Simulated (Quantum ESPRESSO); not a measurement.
# Angle-resolved view of monolayer Al2ZnS4, part 4 of 8

Wanted: the bands by layer, the work function or ionisation potential, and valence spectra of monolayer Al2ZnS4.

Quantum ESPRESSO 7.5; DFT, PBEsol, plane waves, ultrasoft GBRV pseudopotentials, scalar-relativistic.

So far, work function, upper face (eV): step 5 (planar potential and vacuum level) 3.26. Also gap on the k-mesh (eV): step 2 (the crystal that the slab is cut from) 0.386.

## Step 6: Projected DOS and spectra

projwfc.x splits the states by atom and shell, which the spectra need, since each shell has its own cross section.

projwfc.in reads:

```
&projwfc
  prefix = 'pes'
  outdir = './tmp'
  filpdos = 'pes'
  ngauss = 0
  degauss = 0.00882
  DeltaE = 0.05
  Emin = -29.11
  Emax = 12.89
/
```

Launch:

```sh
> OMP_NUM_THREADS=1 mpirun -n 4 projwfc.x -in projwfc.in > projwfc.out
```

The program printed:

```text
[banner, memory and clock lines left out]
Program PROJWFC v.7.5 starts

          URL

     ./tmp/pes.save/

     IMPORTANT: XC functional enforced from input :
     Exchange-correlation= PBESOL
                           (   1   4  10   8   0   0   0)
     Any further DFT definition will be discarded
     Please, verify this is what you really want

     negative rho (up, down):  4.048E-04 0.000E+00

     Adding external electric field

     Computed dipole along edir(3) :
        Dipole                0.4142 Ry au,          1.0527 Debye
        Dipole field          0.0027 Ry au,

        Potential amp.       -0.2365 Ry
        Total length         43.5098 bohr

     Gaussian broadening (read from input): ngauss,degauss=   0    0.008820

     Calling projwave ....
     one sub-group per band group will be used

     linear algebra parallelized on   4 procs

  Problem Sizes
  natomwfc =           37
  nx       =           19
  nbnd     =           34
  nkstot   =           74
  npwx     =         2089
  nkb      =          108

     Atomic states used for projection
     (read from pseudopotential files):

     state #   1: atom   1 (S  ), wfc  1 (l=0 m= 1)
     state #   2: atom   1 (S  ), wfc  2 (l=1 m= 1)
     state #   3: atom   1 (S  ), wfc  2 (l=1 m= 2)
     state #   4: atom   1 (S  ), wfc  2 (l=1 m= 3)
     state #   5: atom   2 (Al ), wfc  1 (l=0 m= 1)
     state #   6: atom   2 (Al ), wfc  2 (l=1 m= 1)
     state #   7: atom   2 (Al ), wfc  2 (l=1 m= 2)
     state #   8: atom   2 (Al ), wfc  2 (l=1 m= 3)
     state #   9: atom   3 (S  ), wfc  1 (l=0 m= 1)
     state #  10: atom   3 (S  ), wfc  2 (l=1 m= 1)
     state #  11: atom   3 (S  ), wfc  2 (l=1 m= 2)
     state #  12: atom   3 (S  ), wfc  2 (l=1 m= 3)
     state #  13: atom   4 (Al ), wfc  1 (l=0 m= 1)
     state #  14: atom   4 (Al ), wfc  2 (l=1 m= 1)
     state #  15: atom   4 (Al ), wfc  2 (l=1 m= 2)
     state #  16: atom   4 (Al ), wfc  2 (l=1 m= 3)
     state #  17: atom   5 (S  ), wfc  1 (l=0 m= 1)
     state #  18: atom   5 (S  ), wfc  2 (l=1 m= 1)
     state #  19: atom   5 (S  ), wfc  2 (l=1 m= 2)
     state #  20: atom   5 (S  ), wfc  2 (l=1 m= 3)
     state #  21: atom   6 (Zn ), wfc  1 (l=0 m= 1)
     state #  22: atom   6 (Zn ), wfc  2 (l=1 m= 1)
     state #  23: atom   6 (Zn ), wfc  2 (l=1 m= 2)
     state #  24: atom   6 (Zn ), wfc  2 (l=1 m= 3)
     state #  25: atom   6 (Zn ), wfc  3 (l=2 m= 1)
     state #  26: atom   6 (Zn ), wfc  3 (l=2 m= 2)
     state #  27: atom   6 (Zn ), wfc  3 (l=2 m= 3)
     state #  28: atom   6 (Zn ), wfc  3 (l=2 m= 4)
     state #  29: atom   6 (Zn ), wfc  3 (l=2 m= 5)
     state #  30: atom   6 (Zn ), wfc  4 (l=0 m= 1)
     state #  31: atom   6 (Zn ), wfc  5 (l=1 m= 1)
     state #  32: atom   6 (Zn ), wfc  5 (l=1 m= 2)
     state #  33: atom   6 (Zn ), wfc  5 (l=1 m= 3)
     state #  34: atom   7 (S  ), wfc  1 (l=0 m= 1)
     state #  35: atom   7 (S  ), wfc  2 (l=1 m= 1)
     state #  36: atom   7 (S  ), wfc  2 (l=1 m= 2)
     state #  37: atom   7 (S  ), wfc  2 (l=1 m= 3)

 k =   0.0000000000  0.0000000000  0.0000000000
==== e(   1) =  -123.76862 eV ====
     psi = 0.997*[#  21]+0.001*[#  34]
    |psi|^2 = 1.000
==== e(   2) =   -78.11695 eV ====
     psi = 1.000*[#  22]
    |psi|^2 = 1.000
==== e(   3) =   -78.08262 eV ====
     psi = 0.913*[#  24]+0.086*[#  23]
    |psi|^2 = 1.000
==== e(   4) =   -78.08261 eV ====
     psi = 0.913*[#  23]+0.086*[#  24]
    |psi|^2 = 1.000
==== e(   5) =   -15.21635 eV ====
     psi = 0.533*[#   1]+0.263*[#   5]+0.100*[#   9]+0.037*[#  13]+0.017*[#  17]
          +0.016*[#  14]+0.013*[#   6]+0.010*[#   2]+0.003*[#  31]+0.003*[#  10]
          +0.002*[#  18]
    |psi|^2 = 0.997
==== e(   6) =   -14.52875 eV ====
     psi = 0.294*[#   9]+0.200*[#  17]+0.196*[#  13]+0.120*[#   6]+0.118*[#   1]
          +0.029*[#  31]+0.014*[#  18]+0.011*[#  10]+0.006*[#  30]+0.006*[#   5]
          +0.001*[#  14]
    |psi|^2 = 0.997
==== e(   7) =   -12.94147 eV ====
     psi = 0.398*[#  17]+0.246*[#   9]+0.188*[#  14]+0.051*[#   6]+0.028*[#  31]
          +0.022*[#  13]+0.018*[#  30]+0.018*[#   1]+0.014*[#  10]+0.010*[#  34]
          +0.003*[#   5]
    |psi|^2 = 0.997
==== e(   8) =   -11.65987 eV ====
     psi = 0.641*[#  34]+0.262*[#  30]+0.039*[#  31]+0.023*[#  25]+0.011*[#  17]
          +0.007*[#  35]+0.004*[#  18]+0.003*[#   9]+0.001*[#  21]+0.001*[#  13]

    |psi|^2 = 0.996
==== e(   9) =    -6.83103 eV ====
     psi = 0.387*[#  10]+0.118*[#   2]+0.101*[#   5]+0.101*[#  18]+0.095*[#   6]
          +0.065*[#  13]+0.039*[#  17]+0.032*[#   1]+0.021*[#  14]+0.021*[#  25]
          +0.007*[#  31]+0.003*[#  30]+0.002*[#  34]+0.002*[#   9]
    |psi|^2 = 0.994
==== e(  10) =    -5.66301 eV ====
     psi = 0.782*[#  28]+0.092*[#  37]+0.090*[#  27]+0.026*[#  29]+0.003*[#  26]
          +0.003*[#  36]+0.002*[#  33]
    |psi|^2 = 0.999
==== e(  11) =    -5.66301 eV ====
     psi = 0.782*[#  29]+0.092*[#  36]+0.090*[#  26]+0.026*[#  28]+0.003*[#  27]
          +0.003*[#  37]+0.002*[#  32]
    |psi|^2 = 0.999
==== e(  12) =    -5.19654 eV ====
     psi = 0.801*[#  25]+0.065*[#   2]+0.053*[#  18]+0.016*[#  30]+0.014*[#   9]
          +0.013*[#   5]+0.013*[#  35]+0.010*[#   6]+0.005*[#  34]+0.004*[#   1]
          +0.003*[#  10]+0.002*[#  13]
    |psi|^2 = 0.999
==== e(  13) =    -5.04587 eV ====
     psi = 0.594*[#  27]+0.298*[#  26]+0.069*[#  28]+0.035*[#  29]+0.002*[#  20]
          +0.001*[#  19]
    |psi|^2 = 0.999
==== e(  14) =    -5.04586 eV ====
     psi = 0.594*[#  26]+0.298*[#  27]+0.069*[#  29]+0.035*[#  28]+0.002*[#  19]
          +0.001*[#  20]
    |psi|^2 = 0.999
==== e(  15) =    -4.37696 eV ====
     psi = 0.436*[#   2]+0.155*[#  18]+0.104*[#  25]+0.063*[#  10]+0.054*[#   9]
          +0.038*[#  31]+0.031*[#  35]+0.028*[#  13]+0.019*[#   5]+0.017*[#   6]
          +0.014*[#  34]+0.010*[#   1]+0.009*[#  17]+0.005*[#  30]+0.005*[#  14]

    |psi|^2 = 0.990
==== e(  16) =    -3.65057 eV ====
     psi = 0.883*[#   3]+0.086*[#   7]+0.012*[#  11]
    |psi|^2 = 0.982
[...]
psi = 0.883*[#   4]+0.086*[#   8]+0.012*[#  12]
[...]
psi = 0.262*[#  18]+0.213*[#  10]+0.182*[#   2]+0.123*[#  35]+0.105*[#  31]
          +0.045*[#  30]+0.021*[#  34]+0.015*[#  17]+0.009*[#   5]+0.005*[#   9]
          +0.001*[#  14]+0.001*[#  25]+0.001*[#   1]
[...]
psi = 0.655*[#  11]+0.297*[#  19]+0.017*[#   3]+0.008*[#   7]
[...]
psi = 0.655*[#  12]+0.297*[#  20]+0.017*[#   4]+0.008*[#   8]
[...]
psi = 0.585*[#  19]+0.245*[#  11]+0.137*[#  15]+0.007*[#   7]+0.005*[#  20]
[...]
psi = 0.999*[#  24]
[...]
psi = 0.998*[#  23]
[...]
+0.006*[#   2]+0.002*[#  10]
[...]
+0.009*[#  10]+0.007*[#   5]+0.004*[#  34]+0.001*[#  25]
[...]
+0.002*[#  18]+0.002*[#  21]+0.002*[#   9]
[...]
+0.003*[#  30]+0.002*[#  31]+0.002*[#   9]
[...]
psi = 0.723*[#  29]+0.190*[#  26]+0.081*[#  36]+0.004*[#  32]
[...]
+0.002*[#   1]+0.001*[#  37]
[...]
psi = 0.786*[#  26]+0.208*[#  29]+0.004*[#  19]
[...]
+0.002*[#   5]+0.002*[#  33]+0.001*[#  30]
[...]
+0.002*[#  33]+0.001*[#   1]
[...]
+0.004*[#  36]+0.003*[#  32]
[...]
+0.002*[#  17]+0.001*[#   6]
[...]
+0.002*[#  15]+0.001*[#  11]
[...]
k =   0.0000000000  0.3849003594  0.0000000000
[...]
psi = 0.989*[#  21]+0.005*[#  33]+0.004*[#  37]
[...]
psi = 1.000*[#  22]
[...]
psi = 0.999*[#  24]
[...]
psi = 0.998*[#  23]+0.001*[#  36]
[...]
psi = 0.640*[#  29]+0.281*[#  26]+0.072*[#  36]+0.005*[#  32]
[...]
psi = 0.689*[#  26]+0.304*[#  29]+0.005*[#  19]
[...]
+0.002*[#  35]+0.001*[#   5]+0.001*[#  31]
[...]
k =   0.0000000000  0.4811254493  0.0000000000
[...]
psi = 0.991*[#  21]+0.006*[#  37]+0.002*[#  33]
[...]
psi = 0.999*[#  22]
[...]
psi = 0.999*[#  24]
[...]
psi = 0.998*[#  23]+0.001*[#  36]
[...]
psi = 0.587*[#  26]+0.406*[#  29]+0.005*[#  19]
[...]
k =   0.0000000000 -0.5773505392  0.0000000000
[...]
psi = 0.992*[#  21]+0.006*[#  37]
[...]
psi = 0.999*[#  22]
[...]
psi = 0.999*[#  24]
[...]
psi = 0.998*[#  23]+0.001*[#  36]
[...]
psi = 0.542*[#  26]+0.451*[#  29]+0.005*[#  19]
[...]
k =   0.0833333333  0.0481125448  0.0000000000
[...]
psi = 0.994*[#  21]+0.002*[#  32]
[...]
psi = 1.000*[#  22]
[...]
psi = 0.656*[#  23]+0.343*[#  24]
[...]
psi = 0.656*[#  24]+0.343*[#  23]
[...]
k =   0.0833333333  0.1443376347  0.0000000000
[...]
psi = 0.991*[#  21]+0.004*[#  33]+0.001*[#  32]
[...]
psi = 1.000*[#  22]
[...]
psi = 0.763*[#  24]+0.236*[#  23]
[...]
psi = 0.763*[#  23]+0.236*[#  24]
[...]
k =   0.0833333333  0.2405627245  0.0000000000
[...]
psi = 0.989*[#  21]+0.006*[#  33]+0.002*[#  37]
[...]
psi = 1.000*[#  22]
[...]
psi = 0.899*[#  24]+0.101*[#  23]
[...]
psi = 0.898*[#  23]+0.101*[#  24]
[...]
k =   0.0833333333  0.3367878144  0.0000000000
[...]
psi = 0.988*[#  21]+0.006*[#  33]+0.003*[#  37]
[...]
psi = 1.000*[#  22]
[...]
psi = 0.961*[#  24]+0.038*[#  23]
[...]
psi = 0.960*
[... cut ...]
5) =    -5.03280 eV ====
[...]
+0.001*[#  35]
[...]
+0.002*[#  16]+0.002*[#   9]+0.001*[#  17]+0.001*[#  30]
[...]
+0.001*[#  34]
[...]
+0.003*[#  19]+0.001*[#  12]+0.001*[#  11]
[...]
+0.001*[#  16]+0.001*[#   2]
[...]
+0.003*[#  17]+0.003*[#  35]+0.002*[#  15]+0.001*[#  36]
[...]
+0.002*[#  32]+0.001*[#  35]
[...]
+0.001*[#  33]
[...]
+0.003*[#  32]+0.003*[#  11]+0.002*[#  18]+0.002*[#  34]
[...]
+0.002*[#  20]+0.001*[#   3]
[...]
+0.002*[#  21]+0.001*[#  19]+0.001*[#  29]
[...]
+0.002*[#  13]+0.002*[#  29]+0.001*[#  12]
[...]
+0.002*[#  30]+0.001*[#  37]
[...]
k =  -0.5000000000 -0.2886752688  0.0000000000
[...]
psi = 0.992*[#  21]+0.005*[#  36]+0.002*[#  37]
[...]
psi = 0.999*[#  22]
[...]
psi = 0.743*[#  23]+0.255*[#  24]
[...]
psi = 0.743*[#  24]+0.255*[#  23]+0.001*[#  37]
[...]
+0.001*[#  10]
[...]
+0.003*[#  35]+0.002*[#  17]+0.001*[#  36]
[...]
+0.002*[#  30]+0.002*[#  16]+0.002*[#  33]+0.001*[#  14]
[...]
+0.004*[#  10]+0.003*[#  34]+0.003*[#  33]+0.001*[#  14]
[...]
+0.015*[#  36]+0.003*[#  33]
[...]
+0.001*[#  20]+0.001*[#   7]
[...]
+0.001*[#  19]
[...]
+0.002*[#  20]+0.002*[#   1]+0.002*[#  17]+0.001*[#   4]
[...]
+0.003*[#   3]+0.002*[#  17]+0.001*[#  33]
[...]
+0.002*[#   4]+0.002*[#  35]+0.001*[#  21]
[...]
+0.001*[#   5]
[...]
+0.003*[#  36]+0.002*[#  15]+0.002*[#   7]+0.001*[#  32]
[...]
+0.002*[#  19]+0.002*[#  16]+0.001*[#  11]
[...]
+0.002*[#  28]+0.002*[#  16]
    |psi|^2 = 0.988
==== e(  26) =     0.77288 eV ====
     psi = 0.250*[#   7]+0.134*[#   6]+0.120*[#   1]+0.086*[#   5]+0.083*[#   8]
[...]
+0.002*[#   4]+0.001*[#  36]+0.001*[#  35]
    |psi|^2 = 0.845
==== e(  27) =     1.32947 eV ====
     psi = 0.339*[#  13]+0.091*[#   5]+0.074*[#  11]+0.049*[#  19]+0.034*[#   3]
[...]
+0.001*[#  34]
    |psi|^2 = 0.728
==== e(  28) =     2.45403 eV ====
     psi = 0.234*[#   5]+0.107*[#   6]+0.076*[#   9]+0.062*[#   3]+0.056*[#  10]
[...]
+0.003*[#  32]+0.002*[#  31]+0.002*[#  30]+0.002*[#  34]
    |psi|^2 = 0.801
==== e(  29) =     3.87600 eV ====
     psi = 0.171*[#  14]+0.059*[#   6]+0.034*[#   7]+0.033*[#   9]+0.027*[#  15]
[...]
|psi|^2 = 0.478
==== e(  30) =     4.47338 eV ====
     psi = 0.154*[#  14]+0.136*[#  31]+0.074*[#  17]+0.071*[#  15]+0.045*[#  10]
[...]
+0.014*[#  19]+0.008*[#  13]+0.007*[#  37]+0.006*[#   5]+0.006*[#   9]
          +0.005*[#  33]+0.005*[#  20]+0.004*[#  34]+0.003*[#  35]+0.001*[#   1]
          +0.001*[#   7]
    |psi|^2 = 0.679
==== e(  31) =     4.75266 eV ====
     psi = 0.334*[#   8]+0.132*[#  16]+0.111*[#   7]+0.084*[#   4]+0.044*[#  15]
          +0.041*[#  20]+0.028*[#   3]+0.014*[#  19]+0.002*[#  33]+0.002*[#  37]

    |psi|^2 = 0.791
==== e(  32) =     5.25270 eV ====
     psi = 0.243*[#  30]+0.197*[#  32]+0.137*[#  34]+0.066*[#  33]+0.049*[#  35]
          +0.029*[#  36]+0.017*[#  15]+0.010*[#  17]+0.010*[#  37]+0.006*[#  29]
          +0.006*[#  16]+0.005*[#  11]+0.004*[#  14]+0.004*[#   9]+0.003*[#  10]
          +0.003*[#  18]+0.003*[#  31]+0.002*[#  28]+0.002*[#   5]+0.002*[#  12]
          +0.001*[#   3]+0.001*[#  21]
    |psi|^2 = 0.801
==== e(  33) =     5.97099 eV ====
     psi = 0.149*[#  31]+0.075*[#  30]+0.074*[#   6]+0.054*[#   7]+0.053*[#  18]
          +0.035*[#  14]+0.024*[#  10]+0.024*[#  36]+0.023*[#  15]+0.022*[#  11]
          +0.018*[#   8]+0.017*[#  32]+0.016*[#   3]+0.015*[#   2]+0.008*[#  37]
          +0.008*[#  16]+0.007*[#  12
```

The job ended after 2.4 s (4 MPI ranks of Arm Neoverse V2, shared host; 9.8 s of CPU time).

This step gave:

| Property | Result |
| --- | --- |
| zero of energy | Fermi level |
| share of occupied states in no projected shell | 0.0065 of the occupied states in the window |
| DOS at the Fermi level | 0.8906 states/eV/cell |

The DOS has structure finer than the step of the table below, so its rows give means over 1 eV, whole bins alone (the curve runs from -17.9 to 3.32 eV). Peaks (eV: height): total -13.5: 6.12, -6.4: 15.7, -6.0: 17.9, -2.8: 6.63; S 3p -6.5: 4.36, -5.4: 3.95, -2.8: 5.62, -0.8: 4.68; Zn 3d -6.0: 14.8; Al 3p -6.5: 1.16, 0.8: 1.09, 2.1: 1.30, 3.0: 2.11; S 3s -15.0: 2.86, -14.3: 2.09, -13.5: 4.81, -11.7: 2.44.

Table of DOS by E, zero at the Fermi level; means over each step; 7 of 8 lines; values in states/eV/cell:

| E (eV) | total | S 3p | Zn 3d | Al 3p | S 3s | Al 3s | Zn 4p |
| --- | --- | --- | --- | --- | --- | --- | --- |
| -17 | 0 | 0 | 0 | 0 | 0 | 0 | 0 |
| -16 | 0.620 | 0.0110 | 0 | 0.0838 | 0.403 | 0.119 | 0.00145 |
| -15 | 2.42 | 0.0348 | 3.0e-4 | 0.495 | 1.68 | 0.185 | 0.0176 |
| -14 | 2.00 | 0.0208 | 0.00155 | 0.387 | 1.47 | 0.0664 | 0.0362 |
| -13 | 1.03 | 0.0107 | 0.00396 | 0.130 | 0.804 | 0.0246 | 0.0317 |
| -12 | 1.88 | 0.0136 | 0.103 | 0.00158 | 1.28 | 9.8e-4 | 0.346 |
| -11 | 0.0403 | 1.5e-4 | 0.00296 | 1.8e-5 | 0.0287 | 1.9e-6 | 0.00786 |
| -10 | 0 | 0 | 0 | 0 | 0 | 0 | 0 |
| -9 | 0.481 | 0.291 | 1.4e-4 | 0.0383 | 0.00867 | 0.138 | 1.1e-4 |
| -8 | 2.25 | 1.35 | 0.0162 | 0.148 | 0.117 | 0.587 | 0.00625 |
| -7 | 2.48 | 1.10 | 0.851 | 0.253 | 0.0579 | 0.180 | 0.00888 |
| -6 | 11.9 | 2.73 | 8.06 | 0.635 | 0.134 | 0.132 | 0.0741 |
| -5 | 4.57 | 3.16 | 0.407 | 0.583 | 0.118 | 0.0878 | 0.0460 |
| -4 | 3.98 | 3.05 | 0.146 | 0.323 | 0.107 | 0.0321 | 0.0767 |
| -3 | 3.82 | 3.21 | 0.0989 | 0.145 | 0.0502 | 0.0221 | 0.197 |
| -2 | 1.16 | 0.814 | 0.0857 | 0.0106 | 0.0206 | 0.00433 | 0.166 |
| -1 | 2.96 | 2.40 | 0.150 | 0.0207 | 0.0660 | 0.0149 | 0.233 |
| 0 | 1.05 | 0.406 | 0.0367 | 0.255 | 0.0766 | 0.138 | 0.0413 |
| 1 | 2.18 | 0.459 | 8.9e-4 | 0.603 | 0.126 | 0.600 | 0.00872 |
| 2 | 3.00 | 0.705 | 0.00152 | 0.704 | 0.220 | 0.836 | 0.0104 |

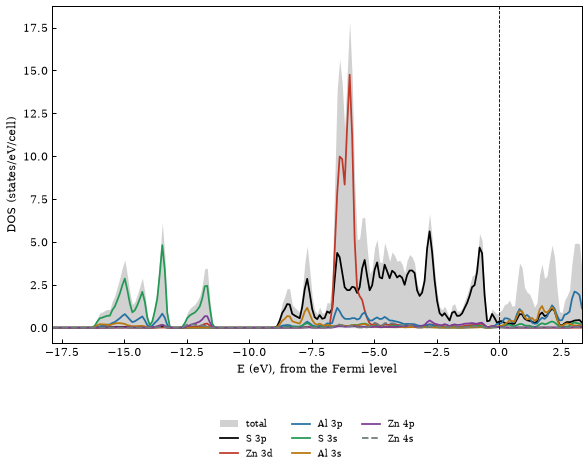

DOS, plotted against E.

This run's widths, added to any smearing of the DOS itself: Gaussian 0.6 eV, Lorentzian 0.2 eV plus 0.03 an eV of depth. Table of intensity by binding energy, zero at the Fermi level; values in % of the maximum within 13 eV:

```csv
binding energy (eV),21.2 eV,40.8 eV,1486.7 eV,8047.8 eV
0,6.67,3.06,2.71,6.82
2,18.5,5.72,6.20,14.8
4,73.4,33.2,18.1,42.7
6,99.9,99.2,97.4,98.5
8,35.4,25.6,12.0,34.1
10,2.41,2.36,1.89,8.02
12,-,4.66,12.9,94.6
14,-,19.1,20.6,134
16,-,17.4,10.6,61.7
```

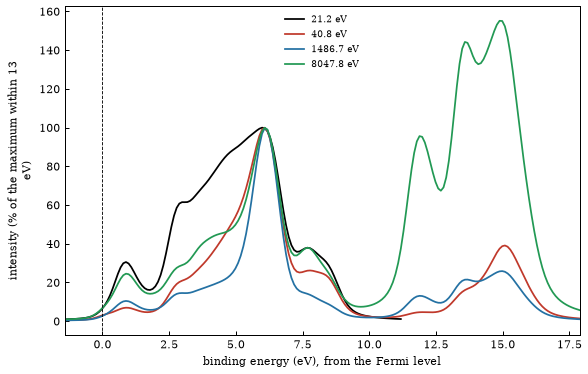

Intensity, plotted against binding energy.

Maxima picked by a test of local sharpness, so broad peaks and shoulders can be missing; peaks within 0.45 eV of a curve's cut are left out. Valence peaks, by row:

| photon energy (eV) | binding energy (eV) | height (% of the maximum within 13 eV) | main shell | its share (%) |
| --- | --- | --- | --- | --- |
| 21.2 | 7.705 | 37.94 | S 3p | 91.12 |
| 21.2 | 6.005 | 100 | S 3p | 68.64 |
| 21.2 | 0.8545 | 30.57 | S 3p | 96.29 |
| 40.8 | 15.05 | 39.12 | S 3s | 84.35 |
| 40.8 | 7.755 | 26.19 | S 3p | 55.56 |
| 40.8 | 6.055 | 100 | Zn 3d | 61.19 |
| 40.8 | 0.9045 | 6.976 | S 3p | 65.04 |
| 1487 | 14.95 | 25.88 | S 3s | 94.52 |
| 1487 | 13.65 | 21.53 | S 3s | 95.15 |
| 1487 | 11.9 | 13.11 | S 3s | 84.54 |
| 1487 | 6.105 | 100 | Zn 3d | 85.94 |
| 1487 | 0.9045 | 10.45 | S 3p | 66.05 |
| 8048 | 14.9 | 155.4 | S 3s | 96.67 |
| 8048 | 13.6 | 144.5 | S 3s | 97.18 |
| 8048 | 11.9 | 95.86 | S 3s | 91.49 |
| 8048 | 7.705 | 37.97 | Al 3s | 36.8 |
| 8048 | 6.105 | 100 | Zn 3d | 62.17 |
| 8048 | 0.9045 | 24.59 | S 3p | 48.23 |

(Part 4 of 8 ends here.)

[Logs are printed without paths, hosts, clocks, repeated set-up lines and the standing remarks that a program may print on its own settings, such as how far it seeks lower states.]

[Hosts, paths, dates, database ids (printed as entryN), source tags and the programs' standing remarks are cut or masked in the printed files.]

[Maps of the electrostatic potential energy from the unnamed code leave out the sawtooth potential of an applied field or a dipole correction, so their vacuum need not be flat; work functions include it.]
